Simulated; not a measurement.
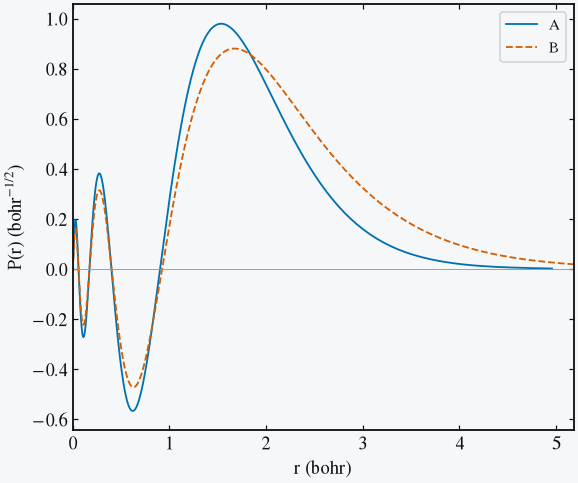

Two charge states of thorium were computed: Th²⁺ in [Rn] 6d1 7p1 (high spin); Th⁹⁺ in [Kr] 4d10 4f14 5s2 5p5 5d10 6s2 6p2 (high spin). The calculation used the in-house radial solver at this level: scalar-relativistic Kohn-Sham, PBE, spin-polarised, spherical densities, finite nucleus.

The plot shows P(r) = r R(r) of the 6p up orbital in both runs (large components where relativistic).

Q: Which curve belongs to which run?

Answer: A is Th⁹⁺ in [Kr] 4d10 4f14 5s2 5p5 5d10 6s2 6p2 (high spin) (⟨r⟩ = 1.60 bohr, eigenvalue −123.2 eV); B is Th²⁺ in [Rn] 6d1 7p1 (high spin) (⟨r⟩ = 1.85 bohr, eigenvalue −39.0 eV). Fewer electrons screen less, so the orbital shrinks.

Of two timed runs behind this, the shorter needed 0.44 s of wall time and the longer 0.5 s, on one thread (processor not recorded).
